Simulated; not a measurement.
# MgF2 (Sellaite, P4_2/mnm): zone-centre modes under pressure, part 2 of 3

Aim: how do the optical modes of MgF2 (Sellaite, P4_2/mnm) move with volume?

DFT LDA, scalar-relativistic, plane waves, PAW; PAW set soft_1.

So far. Step 3 (Tight relaxation): The largest force component left is 0.35 meV/Å and the pressure is -0.007 GPa, within the tolerances set. The cell now holds 10.43 Å³/atom.

## Step 4: Modes at rest

The modes at rest are the reference of the series, and the response to a field gives the dielectric tensor and the Born charges.

input.yaml reads:

```yaml
crystal:
  lattice:
    - [4.5569928734, 0.0, 0.0]
    - [0.0, 4.5569928734, 0.0]
    - [0.0, 0.0, 3.013657839]
  atoms:
    - { symbol: F, position: [0.3029935299, 0.3029935299, 0.0] }
    - { symbol: F, position: [0.1970064701, 0.8029935299, 0.5] }
    - { symbol: F, position: [0.6970064701, 0.6970064701, 0.0] }
    - { symbol: F, position: [0.8029935299, 0.1970064701, 0.5] }
    - { symbol: Mg, position: [0.0, 0.0, 0.0] }
    - { symbol: Mg, position: [0.5, 0.5, 0.5] }
kpoints:
  mp_grid: { grid: [8, 8, 8] }
hamiltonian:
  xc: lda
  pseudopotentials: { kind: paw, paw: { folder: soft_1 }, xc_functional: pbe }
scf:
  occupations: { method: fixed }
output:
  eigenvalues: true
phonons:
  method: dfpt
  dielectric: true
  rigid_motions: translations
  raman: true
```

Started as:

```bash
$ dft run input.yaml --threads 4 --pin off --max-ram 16384MiB --backend cpu --events-out ev --progress --plain --runs-dir out
```

Numbers of over 12 decimals in the logs are rounded to 6 here.

What it wrote:

```text
[...]
Crystal: 6 atoms, lattice volume = 62.582 Å³
Basis set: ecut = 420 eV, 1203 PW (Γ), exchange–correlation on 64×64×48 points (8 copies of the dense FFT grid, shifted against one another)
Bands: 30, of which v1, the nominal top of the filled ones, is band 24 counted from 1 (23 counted from 0)
Symmetry: 16 space group operations
k-points: 260 of 512 (irreducible under 1 space group operation, time reversal used)
[...]
SCF iter   1: F=—  HF=-6990.980783 eV  |F-HF|=—  |Δ(HF+E_count)|=         —  Δρ=1.18e-1  dr2=5.95e0  ethr=3.10e-3  ⟨swp⟩=4.9  Hψ=31779  notcnv=0  defer=991
[...]
SCF iter  10: F=-6988.673557 eV  HF=-6988.673557 eV  |F-HF|=2.73e-12  |Δ(HF+E_count)|=  1.91e-11  Δρ=6.85e-8  dr2=1.58e-12  ethr=1.00e-12  ⟨swp⟩=11.9  Hψ=48607  notcnv=0
SCF 1 converged in 10 iterations: F = -6988.673557 eV  dr2 = 1.58e-12
[...]
DFPT response loops at Γ: preconditioner auto → none (the input reference at scf.mixing.eps_inf says where Resta's filter doesn't serve); β = 0.50; Broyden in place of MSR1
── the response to a field inside a basis, on 8×8×8 k-points: an SCF that follows is theirs, and a resumed run solves both again ──
Bands: 25, of which v1, the nominal top of the filled ones, is band 24 counted from 1 (23 counted from 0)
k-points: 40 of 512
[...]
Eigensolver: Dense (40 Hₖ)
SCF iter   1: F=—  HF=-6988.659589 eV  |F-HF|=—  |Δ(HF+E_count)|=         —  Δρ=6.54e-4  dr2=5.06e-5  ethr=1.00e-1
[...]
SCF iter   6: F=-6988.659566 eV  HF=-6988.659566 eV  |F-HF|=1.82e-12  |Δ(HF+E_count)|=  5.37e-11  Δρ=1.81e-7  dr2=1.96e-11  ethr=1.00e-12
SCF 1 converged in 6 iterations: F = -6988.659566 eV  dr2 = 1.96e-11
[...]
SCF converged after 10 iterations
Free energy (F): -6988.673557 eV
[...]
Internal energy: -6988.673557 eV  (E = F + TS)
E sigma→0 (E₀):  -6988.673557 eV
Fermi energy:    2.405494 eV
[...]
--- Band table (eV; the first three rows and the last of 260) ---
  k-point 0: bands = [... 20 lower, 1.6548, 2.0753, 2.0753, 2.4055, 9.4871, 14.5424, 14.5424, 15.9192, ... 2 higher]
  k-point 1: bands = [... 20 lower, 1.3390, 2.0177, 2.0177, 2.3215, 9.9659, 14.9029, 14.9029, 16.1457, ... 2 higher]
  k-point 2: bands = [... 20 lower, 0.7022, 1.8538, 1.8538, 2.0680, 11.1576, 15.7969, 15.7969, 16.3079, ... 2 higher]
  k-point 259: bands = [... 20 lower, 1.7465, 1.7465, 1.8978, 1.8978, 15.5471, 15.5471, 15.8205, 15.8205, ... 2 higher]
--- Phonons (Γ-DFPT): 4 representative perturbations + reference, on 260 of 512 k-points (Σ response iterations 12) ---
  k mesh reduced under 1 symmetry operation, with k and −k counted as one. Each operation leaves every solved perturbation unchanged. A smaller set is not considered because the run solves the response to a homogeneous field
  ASR residual: 2.481e-5 → 0.000e0 eV/Å²; symmetrization residual: 2.313e-6 eV/Å²
  ASR residual per site (eV/Å²): 1.93e-5 1.93e-5 1.93e-5 1.93e-5 2.48e-5 2.48e-5
  Γ frequencies (cm⁻¹): 0.00 0.00 0.00 74.82 200.73 235.33 235.33 287.29 303.18 303.18 421.86 424.01 424.64 424.64 445.93 477.02 477.02 523.80
  ε∞ (high-frequency dielectric tensor):
        2.045311     0.000000     0.000000
        0.000000     2.045311     0.000000
        0.000000     0.000000     2.083190
  ε⁰ (static dielectric tensor: ions relaxed, cell fixed):
        5.558061     0.000000     0.000000
        0.000000     5.558061     0.000000
        0.000000     0.000000     4.606518
  ε⁰ − ε∞ (ionic part):
        3.512749     0.000000     0.000000
        0.000000     3.512749     0.000000
        0.000000     0.000000     2.523328
  softest optical mode at Γ: 74.82 cm⁻¹; the repairs (sum rule, projections) moved no ω² at Γ by more than (1.00 cm⁻¹)²
  Born effective charges Z* (e; rows j = field, columns β = displacement):
    site 0:
        -0.98117   -0.20358    0.00000
        -0.20358   -0.98117    0.00000
         0.00000    0.00000   -1.02871
    site 1:
        -0.98117    0.20358    0.00000
         0.20358   -0.98117    0.00000
         0.00000    0.00000   -1.02871
    site 2:
        -0.98117   -0.20358    0.00000
        -0.20358   -0.98117    0.00000
         0.00000    0.00000   -1.02871
    site 3:
        -0.98117    0.20358    0.00000
         0.20358   -0.98117    0.00000
         0.00000    0.00000   -1.02871
    site 4:
         1.96234    0.03854    0.00000
         0.03854    1.96234    0.00000
         0.00000    0.00000    2.05741
    site 5:
         1.96234   -0.03854    0.00000
        -0.03854    1.96234    0.00000
         0.00000    0.00000    2.05741
  Z* charge neutrality: 6.106e-5 e pre-enforcement
  k-mesh period / interband length: 24.1 Å / 0.89 Å = 27.23 at k = (0.0000, 0.0000, 0.0000), direct gap 7.082 eV — 14 or more, which is no proof of convergence
  Raman tensors (in the event stream and the table raman_tensors.tsv): an entry may err by 9.6e-4 Å², one of the second-order susceptibility by 1.7e-20 pm/V (basis, points and sum rule); their sum over the sites missed zero by 2.776e-17 Å² ahead of its enforcement
  optical modes at Γ without the LO–TO term, one row a degenerate level:
      ω (cm⁻¹)  modes    IR ((D/Å)²/amu)  static Raman (Å⁴/amu)  depolarisation
         74.82      1             0.0000                 0.0003           0.750
        200.73      1             0.0000                 0.0000               —
        235.33      2             7.2121                 0.0000               —
        287.29      1             0.0000                 0.0000               —
        303.18      2             0.0000                 0.0609           0.750
        421.86      1            13.1763                 0.0000               —
        424.01      1             0.0000                 0.1823           0.035
        424.64      2             0.3947                 0.0000               —
        445.93      1             0.0000                 0.0000               —
        477.02      2            16.7749                 0.0000               —
        523.80      1             0.0000                 0.0001               —
  optical modes at Γ + LO–TO along q̂ = [1.0000, 0.0000, 0.0000]:
      ω (cm⁻¹)  modes    IR ((D/Å)²/amu)  static Raman (Å⁴/amu)  depolarisation
         74.82      1             0.0000                 0.0003           0.750
        200.73      1             0.0000                 0.0000               —
        235.33      1             3.6061                 0.0000               —
        287.29      1             0.0000                 0.0000               —
        291.86      1             0.8011                 0.0000               —
        303.18      2             0.0000                 0.0609           0.750
        421.86      1            13.1763                 0.0000               —
        424.01      1             0.0000                 0.1823           0.035
        424.64      1             0.1973                 0.0000               —
        425.73      1             0.0155                 0.0000               —
        445.93      1             0.0000                 0.0000               —
        477.02      1             8.3874                 0.0000               —
        523.80      1             0.0000                 0.0001               —
        632.42      1            11.3743                 0.0000               —
  optical modes at Γ + LO–TO along q̂ = [0.0000, 1.0000, 0.0000]:
      ω (cm⁻¹)  modes    IR ((D/Å)²/amu)  static Raman (Å⁴/amu)  depolarisation
         74.82      1             0.0000                 0.0003           0.750
        200.73      1             0.0000                 0.0000               —
        235.33      1             3.6061                 0.0000               —
        287.29      1             0.0000                 0.0000               —
        291.86      1             0.8011                 0.0000               —
        303.18      2             0.0000                 0.0609           0.750
        421.86      1            13.1763                 0.0000               —
        424.01      1             0.0000                 0.1823           0.035
        424.64      1             0.1973                 0.0000               —
        425.73      1             0.0155                 0.0000               —
        445.93      1             0.0000                 0.0000               —
        477.02      1             8.3874                 0.0000               —
        523.80      1             0.0000                 0.0001               —
        632.42      1            11.3743                 0.0000               —
  optical modes at Γ + LO–TO along q̂ = [0.0000, 0.0000, 1.0000]:
      ω (cm⁻¹)  modes    IR ((D/Å)²/amu)  static Raman (Å⁴/amu)  depolarisation
         74.82      1             0.0000                 0.0003           0.750
        200.73      1             0.0000                 0.0000               —
        235.33      2             7.2121                 0.0000               —
        287.29      1             0.0000                 0.0000               —
        303.18      2             0.0000                 0.0609           0.750
        424.01      1             0.0000                 0.1823           0.035
        424.64      2             0.3947                 0.0000               —
        445.93      1             0.0000                 0.0000               —
        477.02      2            16.7749                 0.0000               —
        523.80      1             0.0000                 0.0001               —
        627.32      1            13.1763                 0.0000               —
```

Wall time 2 min (4 threads of Intel Xeon 6975P-C (Granite Rapids), shared host); peak memory 2 GiB; 7.6 min of CPU time.

The column dr2 measures how far the density is from self-consistency, as an energy; F and HF (Harris–Foulkes) agree once it is small.

This step gave:

```
sum-rule residual before enforcement                    : 2.48e-5 eV/Å²
miss of the charge sum rule                             : 6.11e-5 e
point group                                             : 4/mmm
highest optical mode at the zone centre (no LO-TO term) : 523.8 cm⁻¹
lowest optical zone-centre mode                         : 74.82 cm⁻¹
mean high-frequency dielectric constant                 : 2.058
largest Born charge (third of the trace)                : 1.994 e
mean static dielectric constant                         : 5.241
top of the zone-centre spectrum with the field          : 632.4 cm⁻¹
```

Without the LO-TO term. Patterns of degenerate modes are one choice out of their space. The modes at Γ (shares of kinetic energy by element, %):

| mode | frequency (cm⁻¹) | symmetry | F % | Mg % |
| --- | --- | --- | --- | --- |
| 1 | 0.0 | acoustic | 61 | 39 |
| 2 | 0.0 | acoustic | 61 | 39 |
| 3 | 0.0 | acoustic | 61 | 39 |
| 4 | 74.8 | B1g | 100 | 0 |
| 5 | 200.7 | B1u | 47 | 53 |
| 6 | 235.3 | Eu | 73 | 27 |
| 7 | 235.3 | Eu | 73 | 27 |
| 8 | 287.3 | A2g | 100 | 0 |
| 9 | 303.2 | Eg | 100 | 0 |
| 10 | 303.2 | Eg | 100 | 0 |
| 11 | 421.9 | A2u | 39 | 61 |
| 12 | 424.0 | A1g | 100 | 0 |
| 13 | 424.6 | Eu | 1 | 99 |
| 14 | 424.6 | Eu | 1 | 99 |
| 15 | 445.9 | B1u | 53 | 47 |
| 16 | 477.0 | Eu | 65 | 35 |
| 17 | 477.0 | Eu | 65 | 35 |
| 18 | 523.8 | B2g | 100 | 0 |

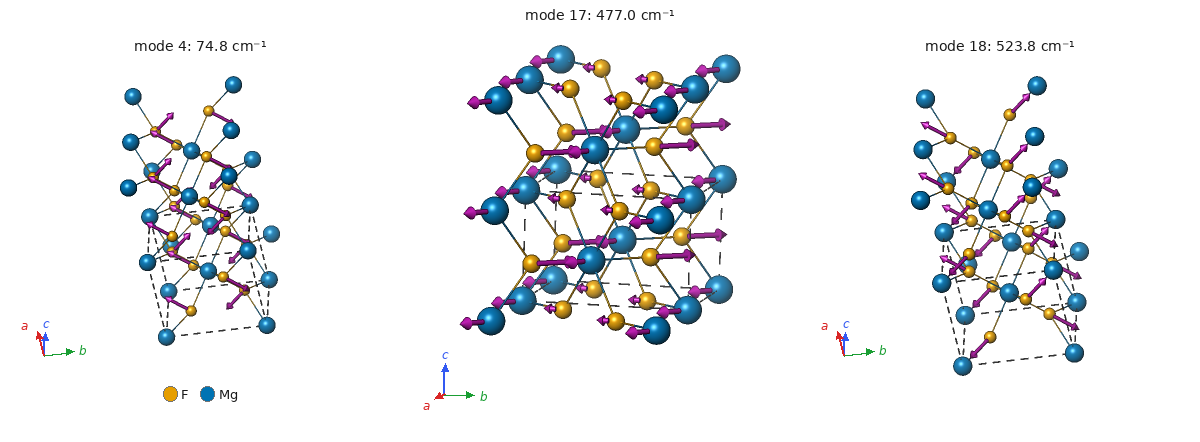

Displacement patterns of modes 4, 17 and 18 at Γ; arrows are exaggerated. 2×1×2 cells are drawn. Some periodic images of atoms are drawn too.

Optical modes at the zone centre, without and with the macroscopic field of the longitudinal modes; each column is sorted by frequency, so a row need not hold one and the same mode. Modes with and without the field, by row:

| rank among optical modes | no field (cm⁻¹) | q along (1, 0, 0) (cm⁻¹) | q along (0, 0, 1) (cm⁻¹) |
| --- | --- | --- | --- |
| 1 | 74.8 | 74.8 | 74.8 |
| 2 | 200.7 | 200.7 | 200.7 |
| 3 | 235.3 | 235.3 | 235.3 |
| 4 | 235.3 | 287.3 | 235.3 |
| 5 | 287.3 | 291.9 | 287.3 |
| 6 | 303.2 | 303.2 | 303.2 |
| 7 | 303.2 | 303.2 | 303.2 |
| 8 | 421.9 | 421.9 | 424 |
| 9 | 424 | 424 | 424.6 |
| 10 | 424.6 | 424.6 | 424.6 |
| 11 | 424.6 | 425.7 | 445.9 |
| 12 | 445.9 | 445.9 | 477 |
| 13 | 477 | 477 | 477 |
| 14 | 477 | 523.8 | 523.8 |
| 15 | 523.8 | 632.4 | 627.3 |

Born charge (rows field, columns displacement) (e), principal values of the symmetric part by kind of site:

| atom | atoms with these values | low | middle | high | mean |
| --- | --- | --- | --- | --- | --- |
| F1 | 4 | -1.18 | -1.03 | -0.78 | -1.00 |
| Mg5 | 2 | 1.92 | 2.00 | 2.06 | 1.99 |

In full for F1:

```
-0.98 -0.20  0.00
-0.20 -0.98  0.00
 0.00  0.00 -1.03
```

High-frequency dielectric tensor:

```
2.05 0.00 0.00
0.00 2.05 0.00
0.00 0.00 2.08
```

Static dielectric tensor (ions relaxed, fixed cell):

```
5.56 0.00 0.00
0.00 5.56 0.00
0.00 0.00 4.61
```

Transverse modes. Infrared lines, with heights relative to the strongest:

| position (cm⁻¹) | relative intensity |
| --- | --- |
| 75 | 0.0 |
| 201 | 0.0 |
| 235 | 43 |
| 287 | 0.0 |
| 303 | 0.0 |
| 422 | 79 |
| 424 | 0.0 |
| 425 | 2.4 |
| 446 | 0.0 |
| 477 | 100 |
| 524 | 0.0 |

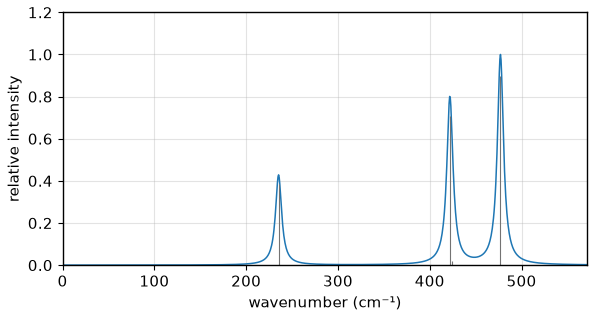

The infrared spectrum, broadened with Lorentzians of width 8 cm⁻¹; bars mark the lines.

Activity x (w_L - w)^4 (n + 1)/w, 532 nm, 300 K; modes without the macroscopic field alone. Lines of the Raman spectrum (strongest = 100):

| position (cm⁻¹) | relative intensity |
| --- | --- |
| 75 | 2.7 |
| 201 | 0.0 |
| 235 | 0.0 |
| 287 | 0.0 |
| 303 | 54 |
| 422 | 0.0 |
| 424 | 100 |
| 425 | 0.0 |
| 446 | 0.0 |
| 477 | 0.0 |
| 524 | 0.0 |

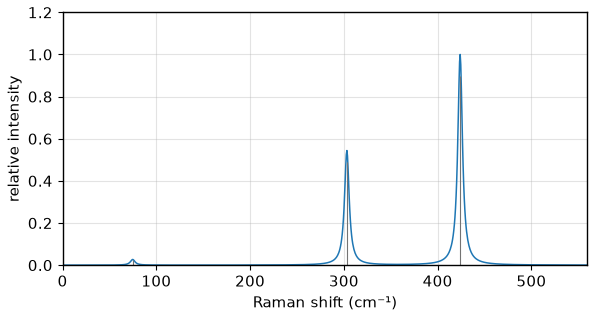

The Raman spectrum, broadened with Lorentzians of width 6 cm⁻¹; bars mark the lines.

Before it was imposed, the acoustic sum rule was missed by 2.5e-5 eV/Å² and the charge sum rule by 6.1e-5 e. Small misses are needed for a sound result but don't prove that mesh and cutoff are converged. The lowest optical mode is real, 74.8 cm⁻¹.

## Step 5: Relaxation of a member: 1.06 times the volume at rest

The cell is set to 1.06 times the volume at rest, and shape and atoms relax at that volume.

input.yaml, the sections that differ from step 4:

```yaml
crystal:
  lattice:
    - [4.6522039217, 0.0, 0.0]
    - [0.0, 4.6522039217, 0.0]
    - [0.0, 0.0, 3.0650602814]
  atoms:
    - { symbol: F, position: [0.3037430964, 0.3037430964, 0.0] }
    - { symbol: F, position: [0.1962569036, 0.8037430964, 0.5] }
    - { symbol: F, position: [0.6962569036, 0.6962569036, 0.0] }
    - { symbol: F, position: [0.8037430964, 0.1962569036, 0.5] }
    - { symbol: Mg, position: [0.0, 0.0, 0.0] }
    - { symbol: Mg, position: [0.5, 0.5, 0.5] }
output:
  forces: true
  stress: true
  eigenvalues: true
relax:
  adjacent_minimum: "off"
  f_tol: 0.001
  max_steps: 60
  cell: { stress_tol: 0.01, fix: [volume] }
# kpoints, hamiltonian, scf: as in step 4
# phonons: removed
```

What it wrote:

```text
[...]
Crystal: 6 atoms, lattice volume = 66.337 Å³
Basis set: ecut = 420 eV, 1275 PW (Γ)
Bands: 30, of which v1, the nominal top of the filled ones, is band 24 counted from 1 (23 counted from 0)
Symmetry: 16 space group operations
[...]
k-points: 75 of 512
[...]
cell:  # Å, volume = 66.3371 Å³
    - [4.655619, 0, 0]
    - [0, 4.655619, 0]
    - [0, 0, 3.060565]
  atoms:
    - { symbol: F, position: [0.304189, 0.304189, 0] }
    - { symbol: F, position: [0.195811, 0.804189, 0.5] }
    - { symbol: F, position: [0.695811, 0.695811, 0] }
    - { symbol: F, position: [0.804189, 0.195811, 0.5] }
    - { symbol: Mg, position: [0, 0, 0] }
    - { symbol: Mg, position: [0.5, 0.5, 0.5] }
[key lines of the parts left out:]
SCF converged after 5 iterations
Free energy (F): -6988.603099 eV
Fermi energy:    1.825632 eV
P = ⅓ Tr σ = -5.6884 GPa (-56.884 kbar)
```

Wall time 6.2 s (4 threads); peak memory 0.48 GiB.

The steps of the relaxation:

| step | energy less that of the first step (eV) | largest force component (eV/Å) | pressure (GPa) | volume (Å³) |
| --- | --- | --- | --- | --- |
| 1 | 0.0000 | 0.0220 | -5.76 | 66.34 |
| 2 | -0.0001 | 0.0174 | -5.75 | 66.34 |
| 3 | -0.0003 | 0.0003 | -5.69 | 66.34 |
| 4 | -0.0003 | 0.0001 | -5.69 | 66.34 |
| 5* | -0.0003 | 0.0001 | -5.69 | 66.34 |
| 6 | -0.0003 | 0.0000 | -5.69 | 66.34 |
| 7* | -0.0003 | 0.0000 | -5.69 | 66.34 |

Relaxation steps marked * repeat the geometry before them on a plane-wave basis chosen anew for their cell, so energy and pressure can jump there.

Forces are held to the 16 operations that the run works with; a distortion that breaks them can't arise in this run.

| conventional cell, symmetrised | before | after | change |
| --- | --- | --- | --- |
| a (Å) | 4.652 | 4.656 | +0.1 % |
| b (Å) | 4.652 | 4.656 | +0.1 % |
| c (Å) | 3.065 | 3.061 | -0.1 % |
| volume (Å³/atom) | 11.06 | 11.06 | -0.0 % |

Final coordinates:

```cif
data_structure
_symmetry_space_group_name_H-M 'P 1'
_symmetry_Int_Tables_number 1
_cell_length_a 4.6556
_cell_length_b 4.6556
_cell_length_c 3.0606
_cell_angle_alpha 90.000
_cell_angle_beta 90.000
_cell_angle_gamma 90.000
_cell_volume 66.34
loop_
_atom_site_label
_atom_site_type_symbol
_atom_site_fract_x
_atom_site_fract_y
_atom_site_fract_z
_atom_site_occupancy
F1 F 0.30419 0.30419 0.00000 1
F2 F 0.19581 0.80419 0.50000 1
F3 F 0.69581 0.69581 0.00000 1
F4 F 0.80419 0.19581 0.50000 1
Mg5 Mg 0.00000 0.00000 0.00000 1
Mg6 Mg 0.50000 0.50000 0.50000 1
```

Numbers from this step:

| Property | Result |
| --- | --- |
| pressure | -5.688 GPa |
| gap on the k-mesh | 6.689 eV |
| volume per atom | 11.06 Å³ |

The largest force component left is 0.0036 meV/Å, at a pressure of -5.69 GPa.

[end of part 2 of 3]

[Logs are printed without paths, hosts, clocks, repeated set-up lines and the standing remarks that a program may print on its own settings, such as how far it seeks lower states.]

[Hosts, paths, dates, database ids (printed as entryN), source tags and the programs' standing remarks are cut or masked in the printed files.]
